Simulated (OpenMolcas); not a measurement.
**Gd²⁺ among point charges: CASSCF levels and susceptibility**

How does a field of 6 point charges split the states of Gd²⁺, and what χT follows?

The numbers are computed with OpenMolcas 26.06 (state-averaged CASSCF, spin-orbit coupling by RASSI with atomic mean-field integrals), except any that are marked as measured or tabulated.

## 1. The system

| Quantity | Value |
| --- | --- |
| Species | Gd²⁺ (gadolinium, Z = 64, 62 electrons) |
| Basis | ANO-RCC-VTZP [8s7p5d3f2g1h], 104 functions |
| Scalar Hamiltonian | DKH2, point nucleus |
| Inactive shells | 1s 2s 2p 3s 3p 3d 4s 4p 4d 5s 5p |
| Active space | 8 electrons in 7 orbitals (4f) |
| Some configurations of this space | 4f8 |
| Orbitals | optimised for the highest spin of each parity, averaged over all roots |

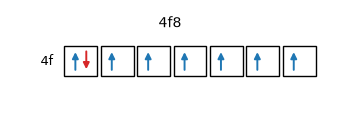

Outer shells as boxes.

The ion sits among 6 point charges of -0.5 e arranged as a trigonal antiprism (D3d), 2.69 Å from the ion, with a polar angle of 56.4° against the regular 54.74°.

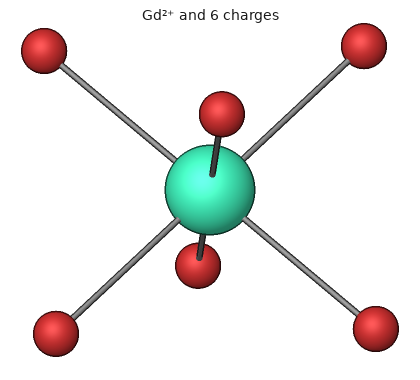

The ion and the point charges (red).

Each step is its own input file, run in one work folder so that later steps find the files of earlier ones. Labels, J, g values, rates, χT and fits are worked out afterwards by a script from the matrices that RASSI stores. The input lists half of the charges; inversion (Group=XYZ) makes the rest.

## 2. One- and two-electron integrals

The input, a.inp:

```
&GATEWAY
Coord
1

Gd 0.0 0.0 0.0
Basis=ANO-RCC-VTZP
Group=XYZ
NoMove
AngMom=0.0 0.0 0.0
AMFI
XField
3 Angstrom 0
0.000000 2.239978 1.489496 -0.500000
1.939878 -1.119989 1.489496 -0.500000
1.939878 1.119989 -1.489496 -0.500000
&SEWARD
```

The log of the run:

```text
Basis set label: GD.ANO-RCC...8S7P5D3F2G1H.

      Electronic valence basis set:
      ------------------
      Associated Effective Charge  64.000000 au
      Associated Actual Charge     64.000000 au
      Nuclear Model: Point charge

      Shell  nPrim  nBasis  Cartesian Spherical Contaminant
         s      25       8        X
         p      22       7        X
         d      15       5                 X
         f      11       3                 X
         g       4       2                 X
         h       2       1                 X
                  Relativistic Douglas-Kroll-Hess integrals:
                    - DKH order of Hamiltonian: 2
                    - DKH order of Properties : 0
                  Atomic mean-field integrals
```

## 3. CASSCF: septets of even parity, 7 roots

The input, a.inp:

```
&RASSCF
FileOrb=start.orb
Symmetry=1
Spin=7
nActEl=8 0 0
Inactive=15 12
Ras2=0 7
CIRoot=7 7 1
SDav=7
CIMx=300
Iter=120 100
PrWF=0.3
OrbListing=Nothing
MaxOrb=0
>>> COPY $Project.JobIph JOB001
```

start.orb holds the contracted functions of the basis, ordered by shell, or the orbitals of the step before.

The log of the run (excerpt; [...] marks lines left out):

```text
[...]
      Number of active orbitals                  7
[...]
      Spin quantum number                      3.0
[...]
      Active orbitals                            0   7
[...]
      Number of CSFs                             7
      Number of root(s) required                 7
[...]
      Convergence after 11 iterations
[...]
      Natural orbitals and occupation numbers for root  1
      sym 2:   1.000000   1.000000   2.000000   1.000000   1.000000   1.000000   1.000000
      Natural orbitals and occupation numbers for root  2
      sym 2:   1.000000   1.000000   2.000000   1.000000   1.000000   1.000000   1.000000
      Natural orbitals and occupation numbers for root  3
      sym 2:   1.000000   1.000000   1.000000   1.000000   2.000000   1.000000   1.000000
::    RASSCF root number  1 Total energy: -11262.12545970
::    RASSCF root number  2 Total energy: -11262.12502645
::    RASSCF root number  3 Total energy: -11262.12502645
::    RASSCF root number  4 Total energy: -11262.12456694
::    RASSCF root number  5 Total energy: -11262.12431427
::    RASSCF root number  6 Total energy: -11262.12431427
::    RASSCF root number  7 Total energy: -11262.12412004
```

## 4. CASSCF: quintets of even parity, 140 roots

The input, a.inp:

```
&RASSCF
FileOrb=start.orb
Symmetry=1
Spin=5
nActEl=8 0 0
Inactive=15 12
Ras2=0 7
CIRoot=140 140 1
SDav=140
CIMx=300
Iter=120 100
PrWF=0.3
OrbListing=Nothing
MaxOrb=0
CIOnly
>>> COPY $Project.JobIph JOB002
```

The log of the run (excerpt; [...] marks lines left out):

```text
[...]
      Number of active orbitals                  7
[...]
      Spin quantum number                      2.0
[...]
      Active orbitals                            0   7
[...]
      Number of CSFs                           140
      Number of root(s) required               140
[...]
      Natural orbitals and occupation numbers for root  1
      sym 2:   1.048376   1.176545   1.184983   1.179311   1.184983   1.176545   1.049256
      Natural orbitals and occupation numbers for root  2
      sym 2:   1.073761   1.087128   1.219359   1.226971   1.180652   1.094367   1.117761
      Natural orbitals and occupation numbers for root  3
      sym 2:   1.091444   1.074650   1.180306   1.219649   1.227340   1.089960   1.116650
::    RASSCF root number  1 Total energy: -11262.01971381
::    RASSCF root number  2 Total energy: -11262.01967457
::    RASSCF root number  3 Total energy: -11262.01967457
[...]
::    RASSCF root number 27 Total energy: -11261.99874602
::    RASSCF root number 28 Total energy: -11261.99865243
::    RASSCF root number 29 Total energy: -11261.99862949
::    RASSCF root number 30 Total energy: -11261.99862949
```

CIOnly: the orbitals of an earlier block are kept, and only the CI is solved.

## 5. CASSCF: triplets of even parity, 162 roots

The input, a.inp:

```
&RASSCF
FileOrb=start.orb
Symmetry=1
Spin=3
nActEl=8 0 0
Inactive=15 12
Ras2=0 7
CIRoot=162 162 1
SDav=588
CIMx=300
Iter=120 100
PrWF=0.3
OrbListing=Nothing
MaxOrb=0
CIOnly
>>> COPY $Project.JobIph JOB003
```

The log of the run (excerpt; [...] marks lines left out):

```text
[...]
      Number of active orbitals                  7
[...]
      Spin quantum number                      1.0
[...]
      Active orbitals                            0   7
[...]
      Number of CSFs                           588
      Number of root(s) required               162
[...]
      Natural orbitals and occupation numbers for root  1
      sym 2:   1.131184   1.138381   1.152098   1.149211   1.152098   1.138381   1.138646
      Natural orbitals and occupation numbers for root  2
      sym 2:   1.134301   1.150713   1.146454   1.151256   1.141819   1.137449   1.138009
      Natural orbitals and occupation numbers for root  3
      sym 2:   1.146722   1.138639   1.134305   1.142672   1.152854   1.136660   1.148147
::    RASSCF root number  1 Total energy: -11261.93076782
::    RASSCF root number  2 Total energy: -11261.93074709
::    RASSCF root number  3 Total energy: -11261.93074709
[...]
::    RASSCF root number 27 Total energy: -11261.92126197
::    RASSCF root number 28 Total energy: -11261.92126197
::    RASSCF root number 29 Total energy: -11261.92126189
::    RASSCF root number 30 Total energy: -11261.92125994
```

CIOnly: the orbitals of an earlier block are kept, and only the CI is solved.

## 6. Reference wave functions, singlets of even parity, 162 roots

The input, a.inp:

```
&RASSCF
FileOrb=start.orb
Symmetry=1
Spin=1
nActEl=8 0 0
Inactive=15 12
Ras2=0 7
CIRoot=162 162 1
SDav=490
CIMx=300
Iter=120 100
PrWF=0.3
OrbListing=Nothing
MaxOrb=0
CIOnly
>>> COPY $Project.JobIph JOB004
```

The log of the run (excerpt; [...] marks lines left out):

```text
[...]
      Number of active orbitals                  7
[...]
      Spin quantum number                      0.0
[...]
      Active orbitals                            0   7
[...]
      Number of CSFs                           490
      Number of root(s) required               162
[...]
      Natural orbitals and occupation numbers for root  1
      sym 2:   1.136305   1.138528   1.144207   1.147884   1.147884   1.138528   1.146664
      Natural orbitals and occupation numbers for root  2
      sym 2:   1.005325   1.120521   1.120521   1.945872   0.996847   0.905457   0.905456
      Natural orbitals and occupation numbers for root  3
      sym 2:   1.005400   1.120304   1.120305   1.946333   0.996614   0.905522   0.905521
::    RASSCF root number  1 Total energy: -11261.89057735
::    RASSCF root number  2 Total energy: -11261.88661540
::    RASSCF root number  3 Total energy: -11261.88661536
[...]
::    RASSCF root number 27 Total energy: -11261.88075585
::    RASSCF root number 28 Total energy: -11261.88075515
::    RASSCF root number 29 Total energy: -11261.88075492
::    RASSCF root number 30 Total energy: -11261.88075492
```

CIOnly: the orbitals of an earlier block are kept, and only the CI is solved.

## 7. RASSI: spin-orbit coupling between the states

The input, a.inp:

```
&RASSI
NrOfJobIphs=3 7 77 45
1 2 3 4 5 6 7
1 2 3 4 5 6 7 8 9 10 11 12 13 14 15 16 17 18 19 20 21 22 23 24 25 26 27
28 29 30 31 32 33 34 35 36 37 38 39 40 41 42 43 44 45 46 47 48 49 50 51
52 53 54 55 56 57 58 59 60 61 62 63 64 65 66 67 68 69 70 71 72 73 74 75
76 77
1 2 3 4 5 6 7 8 9 10 11 12 13 14 15 16 17 18 19 20 21 22 23 24 25 26 27
28 29 30 31 32 33 34 35 36 37 38 39 40 41 42 43 44 45
IphNames
JOB001
JOB002
JOB003
EJob
SpinOrbit
DIPRint=1.0
SOCoupling=1000.0
Subsets=2
Property=9
'ANGMOM' 1 'ANGMOM' 2 'ANGMOM' 3 'MLTPL  1' 1 'MLTPL  1' 2 'MLTPL  1' 3
'AMFI' 1 'AMFI' 2 'AMFI' 3
SOProperty=3
'ANGMOM' 1 'ANGMOM' 2 'ANGMOM' 3
```

The log of the run (excerpt; [...] marks lines left out):

```text
SPIN-FREE ENERGIES:
  (Shifted by EMIN (a.u.) =     -11262.1254596997)
 SF State       Relative EMIN(au)   Rel lowest level(eV)    D:o, cm**(-1)      L_eff
     1             0.0000000000        0.0000000000              0.0000         3.0
     2             0.0004332505        0.0117893462             95.0875         3.0
     3             0.0004332505        0.0117893462             95.0875         3.0
     4             0.0008927549        0.0242930975            195.9370         3.0
     5             0.0011454285        0.0311686967            251.3925         3.0
     6             0.0011454285        0.0311686967            251.3925         3.0
     7             0.0013396563        0.0364539052            294.0206         3.0
     8             0.1057458917        2.8774923036          23208.5406         2.0
     9             0.1057851295        2.8785600167          23217.1523         2.0
    10             0.1057851295        2.8785600167          23217.1523         2.0
[...]
Eigenvalues of complex Hamiltonian:
   -----------------------------------
  (Shifted by EMIN (a.u.) =     -11262.1254596997)
 SO State       Relative EMIN(au)   Rel lowest level(eV)    D:o, cm**(-1)     J-value
     1            -0.0130507039        0.0000000000              0.0000         5.8
     2            -0.0130088260        0.0011395562              9.1911         5.8
     3            -0.0130088261        0.0011395539              9.1911         5.8
     4            -0.0128932968        0.0042832646             34.5469         5.5
     5            -0.0128932969        0.0042832624             34.5468         5.5
     6            -0.0127604410        0.0078984556             63.7053         4.8
     7            -0.0126923602        0.0097510285             78.6473         4.7
     8            -0.0124765456        0.0156236446            126.0132         4.8
     9            -0.0124765456        0.0156236433            126.0132         4.8
    10            -0.0124399752        0.0166187753            134.0395         2.9
    11            -0.0124259113        0.0170014718            137.1261         3.3
[...]
```

These steps took 58 s in all on 1 thread, shared host.

Spin-free states, with their symmetry labels:

```csv
state,degeneracy,E (cm-1),free-ion L (%)
7A2,1,0,F (100)
7E,2,95,F (100)
7A1,1,196,F (100)
7E,2,251,F (100)
7A2,1,294,F (100)
5A1,1,23209,D (100)
5E,2,23217,D (100)
5E,2,23251,D (100)
5A1,1,26521,L (100)
5E,2,26528,L (100)
5A2,1,26530,L (100)
5E,2,26533,L (100)
5A1,1,26611,L (100)
5E,2,26614,L (100)
5E,2,26654,L (100)
5A2,1,26656,L (100)
5E,2,26681,L (100)
5A1,1,26688,L (100)
5E,2,26695,L (100)
5A1,1,27759,G (100)
5E,2,27771,G (100)
5E,2,27810,G (100)
5A2,1,27831,G (100)
5E,2,27836,G (100)
```

With spin-orbit coupling:

```csv
E (cm-1),Degeneracy,Label,2S+1,J,abs mJ (%),g
0.0,1,A1,7,6.00,0 (81),
9.2,2,E,7,6.00,1 (81),0.00 0.00 2.99
34.5,2,E,7,6.00,2 (79),0.00 0.00 6.15
63.7,1,A2,7,6.00,3 (79),
78.6,1,A1,7,6.00,3 (55),
126.0,2,E,7,6.00,4 (89),0.00 0.00 10.93
134.0,1,A2,7,6.00,6 (79),
137.1,1,A1,7,6.00,6 (71),
148.7,2,E,7,6.00,5 (87),0.00 0.00 13.72
1645,1,A2,7,5.00,3 (56),
1651,2,E,7,5.00,1 (47),0.00 0.00 5.93
1679,2,E,7,5.00,2 (80),0.00 0.00 5.18
1685,1,A1,7,5.00,3 (100),
1714,1,A2,7,5.00,0 (56),
1714,2,E,7,5.00,1 (50),0.00 0.00 7.29
1753,2,E,7,5.00,5 (90),0.00 0.00 14.02
2782,1,A1,7,4.00,3 (70),
2801,2,E,7,4.00,2 (42),0.00 0.00 0.91
2803,1,A2,7,4.00,3 (100),
2817,2,E,7,4.00,2 (56),0.00 0.00 0.04
2885,1,A1,7,4.00,0 (70),
2890,2,E,7,4.00,4 (58),0.00 0.00 7.84
3710,1,A2,7,3.01,3 (77),
3711,2,E,7,3.00,2 (93),0.00 0.00 5.61
```

The table of states holds 24 of 79 computed; the rest, higher up, is left out. Principal g values are given for doublets only; a zero marks a field direction without first-order Zeeman splitting.

Powder χT (cm³ K/mol): 3.40 at 2 K, 7.18 at 5 K, 9.29 at 10 K, 10.47 at 20 K, 11.31 at 50 K, 11.63 at 100 K, 11.72 at 150 K, 11.76 at 200 K, 11.78 at 250 K, 11.79 at 300 K.

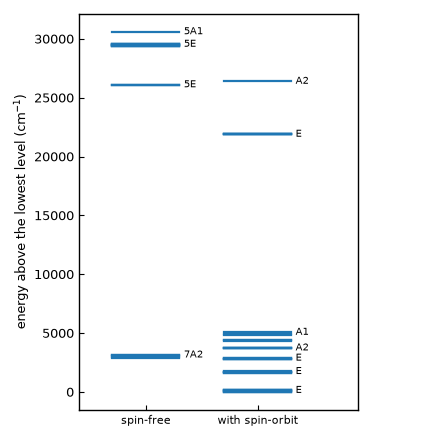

The states in the field without (left) and with (right) spin-orbit coupling.

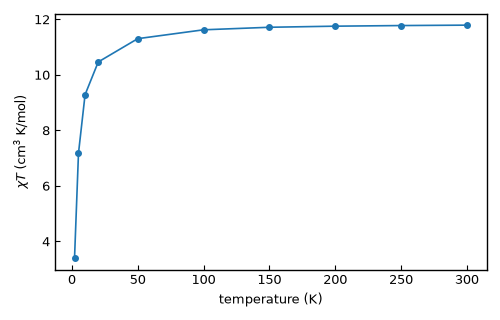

χT against temperature.

Orbitals of the lowest block (energies include the constant potential of the surroundings):

```csv
shell,space,energy (hartree),mean occupation,⟨r²⟩ (bohr²)
1s,inactive,-1852.9383,2.000,0.000621
2s,inactive,-310.1847,2.000,0.0102
2p,inactive,-276.4203,6.000,0.00822
3s,inactive,-70.2978,2.000,0.0677
3p,inactive,-59.5534,6.000,0.0679
3d,inactive,-45.0651,10.000,0.0573
4s,inactive,-14.6910,2.000,0.347
4p,inactive,-11.0466,6.000,0.391
4d,inactive,-5.8288,10.000,0.478
4f,RAS2,,8.000,0.996
5s,inactive,-1.9653,2.000,2.15
5p,inactive,-1.0064,6.000,2.94
```

## 8. Summary of results

| quantity | value |
| --- | --- |
| method | CASSCF |
| spin-free ground state | 7A2, 1-fold in its orbital part |
| first state of the same spin within the active space | 7E at 95.1 cm⁻¹ |
| lowest level | 1-fold A1 |
| next level | 9.2 cm⁻¹ |
| χT at 300 K | 11.79 cm³ K/mol |
| effective moment at 300 K | 9.71 μB |

What this shows: The spin-free ground state (7A2) comes to 100 % from free-ion F terms and keeps the highest spin of the shell. The quintets, triplets, singlets rest on orbitals optimised for another spin in at least one step, which raises them against the optimised states. Not all states of the active space went into the spin-orbit step. The free ion's ground configuration, as NIST lists it, lies outside this active space, so the lowest level here need not be the ground level. High states of lower spin are left out of the spin-orbit mixing, and CASSCF puts spin-flip levels too high. This is an electrostatic model: the charges have no orbitals.
